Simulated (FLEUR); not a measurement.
System: Al, space group P6_3/mmc (No. 194).

Structure:
```cif
data_structure
_symmetry_space_group_name_H-M 'P 1'
_symmetry_Int_Tables_number 1
_cell_length_a 2.8125
_cell_length_b 2.8125
_cell_length_c 4.8669
_cell_angle_alpha 90.000
_cell_angle_beta 90.000
_cell_angle_gamma 120.000
_cell_volume 33.34
loop_
_atom_site_label
_atom_site_type_symbol
_atom_site_fract_x
_atom_site_fract_y
_atom_site_fract_z
_atom_site_occupancy
Al1 Al 0.33333 0.66667 0.25000 1
Al2 Al 0.66667 0.33333 0.75000 1
```

Method: all-electron LAPW DFT, no spin polarisation; energies at scaled volumes of the given cell, shape and fractions fixed, counted from the fit's minimum, third-order Birch-Murnaghan fit (FLEUR MaX-R8.1 (later development tree)). Level: LDA.

k mesh 11×11×6; occupations Fermi–Dirac; smearing width 0.05 eV; potentials all electron; program settings basis FLAPW, kmax 4.1 1/bohr.

What does the calculation give for the energy against volume? The volume takes the values 15.67, 16.00, 16.67, 17.34, 17.67 Å³/atom.

A third-order Birch–Murnaghan fit gives V0 = 16.00 Å³/atom, B0 = 81.6 GPa and B′ = 4.5. The energy is 1.77 meV/atom at volume 15.67 Å³/atom and 37.09 meV/atom at 17.67 Å³/atom; the lowest computed point is at volume 16.00 Å³/atom (0.00 meV/atom).

| volume (Å³/atom) | energy (meV/atom) |
| --- | --- |
| 15.67 | 1.77 |
| 16.00 | 0.00 |
| 16.67 | 6.68 |
| 17.34 | 24.64 |
| 17.67 | 37.09 |

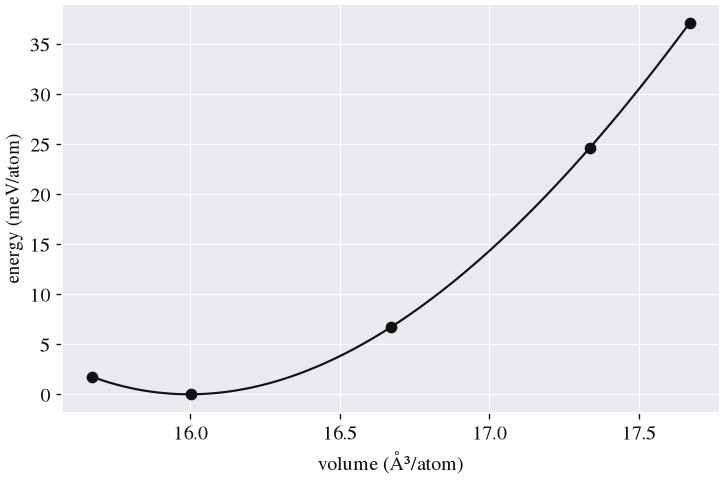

Limits of the calculation: shape and atomic fractions are frozen while scaling, which makes layered, chain and framework solids too stiff.
